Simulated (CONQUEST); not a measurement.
Single-point calculation of ZnO

ZnO (P1, 8 atoms in the cell), computed with Kohn-Sham DFT of a periodic cell, PBE, PseudoDojo NC PBE, no spin polarisation (CONQUEST 1.3).

The structure derives from an entry of the Crystallography Open Database. It belongs to a series of runs on one base structure; here: atoms moved at random by about 0.05 A.

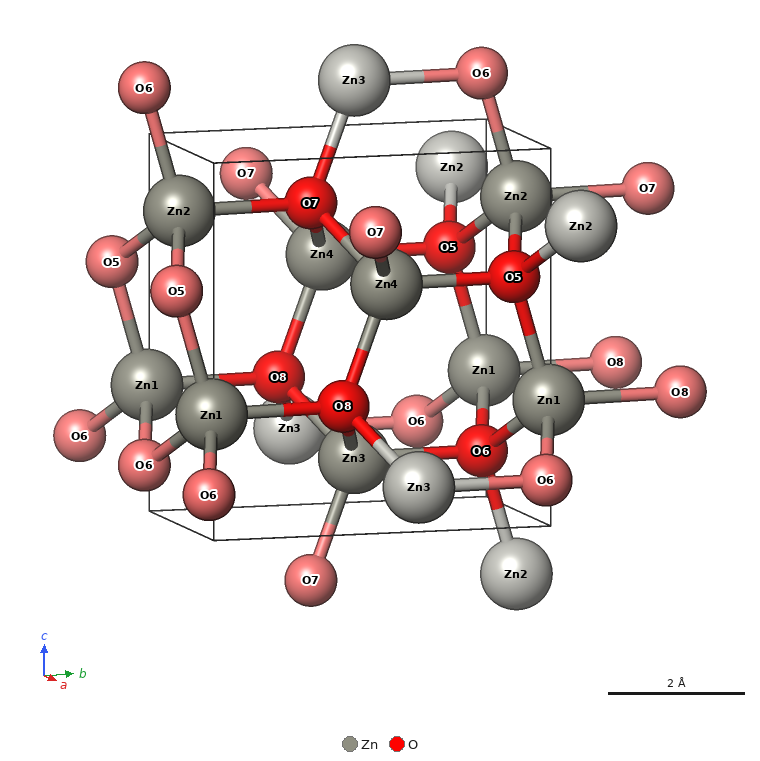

**Figure 1.** The structure (ball-and-stick view of the cell of the calculation, seen slightly off an axis; neighbours outside the cell are drawn fainter; atoms are numbered from 1 in the order of the input). Near neighbours in the crystal (not all of them lie inside the picture): Zn has 4 O at 1.92 to 2.04 Å; O has 4 Zn at 1.92 to 2.04 Å.

## Summary

- outcome: converged
- space group (tolerance 0.01 Å): P1 (1)
- electrons treated: 104
- free energy: −24553.6222 eV
- Fermi energy: −5.333 eV
- gap on the k-point mesh: 0.83 eV
- pressure: 9.08 GPa
- largest force (length of the vector): 1.117 eV/Å
- hardware: 1 thread of Intel Xeon (Granite Rapids), 16 GiB of memory available, shared host
- wall time: 3 min
- peak memory: 1.1 GiB

The cell is under a pressure of 9.1 GPa at this level, so it is not at its equilibrium volume.

## Input
```
IO.Title ZnO
IO.Coordinates coords.dat
IO.FractionalAtomicCoords T
IO.Iprint 2
IO.Iprint_init 1
General.NumberOfSpecies 2
General.PseudopotentialType hamann
AtomMove.TypeOfRun static
AtomMove.FullStress T
Grid.GridCutoff 150
DM.SolutionMethod diagon
Diag.MPMesh T
Diag.GammaCentred T
Diag.MPMeshX 8
Diag.MPMeshY 5
Diag.MPMeshZ 5
Diag.kT 0.00183747
minE.SCTolerance 1e-6
Basis.MultisiteSF T
Multisite.LFD T
Multisite.Smear T
SC.MaxIters 100
IO.AtomChargeOutput T
%block ChemicalSpeciesLabel
1 65.390 Zn
2 16.000 O
%endblock
%block Zn
Atom.NumberOfSupports 10
Atom.MultisiteRange 10
Atom.LFDRange 10
%endblock
%block O
Atom.NumberOfSupports 4
Atom.MultisiteRange 10
Atom.LFDRange 10
%endblock
```

Run as:
```bash
Conquest
```

## The program's output
```
Simulation cell dimensions:     6.1403 a0 x     9.8374 a0 x    10.6353 a0

      Atomic coordinates (a0)
         Atom         X         Y         Z  Species
            1    0.0401    9.7622    3.5605        1
            2    3.1103    9.7622    8.8782        1
            3    3.0205    5.0580    1.6981        1
            4    6.0907    5.0580    7.0158        1
            5    0.0657    8.7344    7.0815        2
            6    3.1358    8.7344    1.7638        2
            7    3.0383    3.7860    8.9369        2
            8    6.1085    3.7860    3.6193        2

         Monkhorst-Pack mesh:   8 x   5 x   5 gamma-centred
        This calculation includes non-local pseudopotentials,
         with a maximum core radius of      6.25288158

    Job title: ZnO
    Job to be run: static calculation

    Ground state search:
      Support functions represented with PAO basis
      Multi-site SFs used with local filter diagonalisation
      Non-spin-polarised electrons
      Solving for the K matrix using diagonalisation
      Using Fermi-Dirac smearing

    Integration grid size:     36 x   60 x   60

    Integration grid spacing:  0.171 a0 x 0.164 a0 x 0.177 a0

    Number of species:  2
    --------------------------------------------------------
    |   #  mass (au)  Charge (e)  SF Rad (a0)  NSF  Label  |
    --------------------------------------------------------
    |   1     65.390      20.000       16.253   10  Zn     |
    |   2     16.000       6.000       14.914    4  O      |
    --------------------------------------------------------

          PAOs are contracted to multi-site support functions
          SCF tolerance:                 0.00000100
          SCF iterations:               100

    The functional used will be GGA PBE96

           radial cut-off to be used is taken to be max PAO cut-off radius for this species:    6.252882

           greatest ang. mom. for making density from PAOs:  2

           radial cut-off to be used is taken to be max PAO cut-off radius for this species:    4.914330

           greatest ang. mom. for making density from PAOs:  2
    Minimum blocs/proc is     2025. Maximum blocs/proc is     2025
    set_atom_dens: In set_atomic_density, electrons :     104.000000000000
 matrix_size & matrix_size_padH =           56          56
    Init_SFcoeff: Time for making initial multi-site SF coeffficients:        2561.53378200 ms

    Screened ion int: energy:    -774.567440547926 Ha

    new_SC_potl: Starting.  Tolerance:  0.10000E-05

    PulayMixSC: Starting Pulay mixing, A_up =  0.500 A_dn =  0.500
    PulayMixSC: Spin non-polarised calculation.
    Init_SFcoeff: Time for making initial multi-site SF coeffficients:        2537.59601100 ms
          Harris-Foulkes Energy            :      -902.526693552058077 Ha
          (TS=0 as O(N) or entropic contribution is negligible)
          DFT Total Energy                 :      -901.937904032839583 Ha
          Total number of electrons        :       103.999999999998778
    PulayMixSC: Pulay iteration     1 residual:              0.34917E-02
    Init_SFcoeff: Time for making initial multi-site SF coeffficients:        2537.46760800 ms
          Harris-Foulkes Energy            :      -902.388209059296514 Ha
          GroundState Energy (E-(1/2)TS)   :      -902.388229633109177 Ha
          Free Energy (E-TS)               :      -902.388250206921839 Ha
          DFT Total Energy                 :      -902.213318716864364 Ha
          Total number of electrons        :       104.000011993186732
    PulayMixSC: Pulay iteration     2 residual:              0.25107E-02
    Init_SFcoeff: Time for making initial multi-site SF coeffficients:        2563.72973900 ms
          Harris-Foulkes Energy            :      -902.330291571908788 Ha
          GroundState Energy (E-(1/2)TS)   :      -902.330291646542946 Ha
          Free Energy (E-TS)               :      -902.330291721177105 Ha
          DFT Total Energy                 :      -902.328411669953312 Ha
          Total number of electrons        :       104.000016950034890
    PulayMixSC: Pulay iteration     3 residual:              0.60561E-03
    Init_SFcoeff: Time for making initial multi-site SF coeffficients:        2604.23505200 ms
          Harris-Foulkes Energy            :      -902.330137751447069 Ha
          GroundState Energy (E-(1/2)TS)   :      -902.330138009638631 Ha
          Free Energy (E-TS)               :      -902.330138267830193 Ha
          DFT Total Energy                 :      -902.326063230246518 Ha
          Total number of electrons        :       104.000025850232092
    PulayMixSC: Pulay iteration     4 residual:              0.29744E-03
    Init_SFcoeff: Time for making initial multi-site SF coeffficients:        2707.73592700 ms
          Harris-Foulkes Energy            :      -902.329013905472607 Ha
          GroundState Energy (E-(1/2)TS)   :      -902.329013979197271 Ha
          Free Energy (E-TS)               :      -902.329014052921934 Ha
          DFT Total Energy                 :      -902.328982272284065 Ha
          Total number of electrons        :       104.000027277604673
    PulayMixSC: Pulay iteration     5 residual:              0.26246E-04
    Init_SFcoeff: Time for making initial multi-site SF coeffficients:        2651.28804300 ms
          Harris-Foulkes Energy            :      -902.328967536879418 Ha
          GroundState Energy (E-(1/2)TS)   :      -902.328967603466481 Ha
          Free Energy (E-TS)               :      -902.328967670053544 Ha
          DFT Total Energy                 :      -902.328965723635292 Ha
          Total number of electrons        :       104.000025933518444
    PulayMixSC: Pulay iteration     6 residual:              0.75814E-05
    Init_SFcoeff: Time for making initial multi-site SF coeffficients:        2566.08338500 ms
          Harris-Foulkes Energy            :      -902.328972552658684 Ha
          GroundState Energy (E-(1/2)TS)   :      -902.328972620247669 Ha
          Free Energy (E-TS)               :      -902.328972687836654 Ha
          DFT Total Energy                 :      -902.328972526112011 Ha
          Total number of electrons        :       104.000026272757580
    PulayMixSC: Pulay iteration     7 residual:              0.13812E-05
    Init_SFcoeff: Time for making initial multi-site SF coeffficients:        2594.03976300 ms
          Harris-Foulkes Energy            :      -902.328972811581139 Ha
          GroundState Energy (E-(1/2)TS)   :      -902.328972879267099 Ha
          Free Energy (E-TS)               :      -902.328972946953172 Ha
          DFT Total Energy                 :      -902.328972810428809 Ha
          Total number of electrons        :       104.000026521554730
    PulayMixSC: Pulay iteration     8 residual:              0.28009E-06
    PulayMixSC: Reached SCF tolerance of  0.28009E-06 after      8 iterations
      | Number of electrons      =       104.000027
      |* band energy as 2Tr[K.H] =      -142.151577839116669 Ha
      |  screened ion-ion energy =      -774.567440547926367 Ha
      |  Ha correction           =         0.923624389672815 Ha
      |  XC correction           =        13.466419908660528 Ha
      | GS Energy as E-(1/2)TS   =      -902.328972879267099 Ha
      | Free Energy as E-TS      =      -902.328972946953172 Ha
      |* Harris-Foulkes energy   =      -902.328972811581139 Ha
      |* DFT total energy        =      -902.328972810428809 Ha
      |  estimated accuracy      =        -0.000000001152330 Ha

    force: Forces on atoms (Ha/a0)
    force:  Atom   X              Y              Z
    force:     1   0.0021454115   0.0179628790  -0.0024671254
    force:     2   0.0021454115   0.0179628790  -0.0024671254
    force:     3   0.0008306517  -0.0171035587   0.0133663765
    force:     4   0.0008306517  -0.0171035587   0.0133663765
    force:     5  -0.0027776961   0.0014083304   0.0031081425
    force:     6  -0.0027776961   0.0014083304   0.0031081425
    force:     7  -0.0004302139  -0.0027961288  -0.0139362591
    force:     8  -0.0004302139  -0.0027961288  -0.0139362591

    force: Maximum force :        0.01796288(Ha/a0) on atom         1 in y direction
    force: Force Residual:        0.01602200 Ha/a0
    force: Total stress:         -6.80318394    -0.36696607    -0.41783425 GPa
                            -0.36811070    -8.22695473    -1.23756498
                            -0.41782352    -1.23844321   -12.20869352
    force: Average pressure:      9.07961073 GPa

    force: Finished force
    get_E_and_F: Change in energy during last step of electronic optimisation: -0.25892E-06

    BIBLIOGRAPHY: Please consider citing the following references in the conquest.bib file

    CONQUEST:         Bowler2002pt, Miyazaki2004, Nakata2020
    Basis:            Bowler2019, Nakata2014, Nakata2015
    DM:               Bowler:2006xr
    Pseudopotentials: Hamann2013, Bowler2019
    XC functional:    Perdew1996
```

## File coords.dat
```
    6.1403022146     0.0000000000     0.0000000000
    0.0000000000     9.8373642945     0.0000000000
    0.0000000000     0.0000000000    10.6353154086
8
  0.0065345000   0.9923550000   0.3347805000 1 T T T
  0.5065345000   0.9923550000   0.8347805000 1 T T T
  0.4919195000   0.5141600000   0.1596675000 1 T T T
  0.9919195000   0.5141600000   0.6596675000 1 T T T
  0.0106960000   0.8878760000   0.6658460000 2 T T T
  0.5106960000   0.8878760000   0.1658460000 2 T T T
  0.4948200000   0.3848630000   0.8403050000 2 T T T
  0.9948200000   0.3848630000   0.3403050000 2 T T T
```

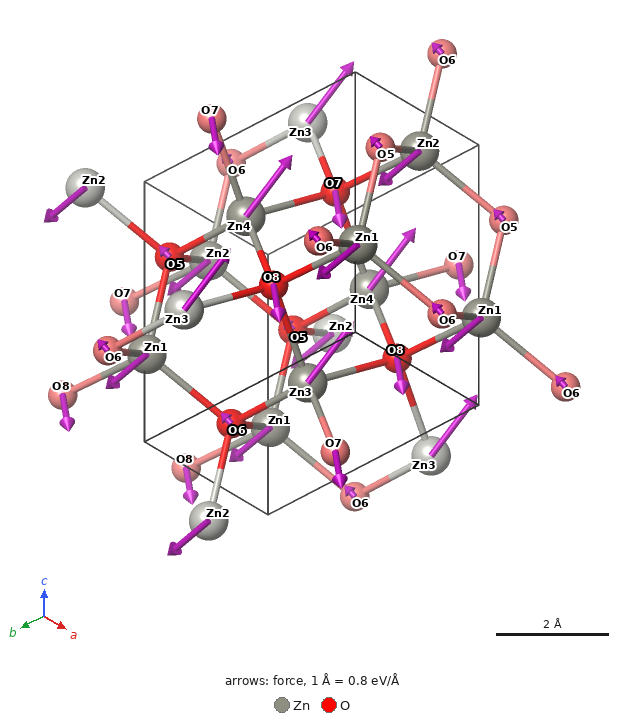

**Figure 2.** Forces on the atoms as pink arrows (ball-and-stick view of the cell of the calculation, seen at an oblique angle; neighbours outside the cell are drawn fainter; atoms are numbered from 1 in the order of the input). The largest act on Zn3, Zn4 (1.12 eV/Å); Zn1, Zn2 (0.94 eV/Å); O7, O8 (0.73 eV/Å). The geometry is not a stationary point of this energy.
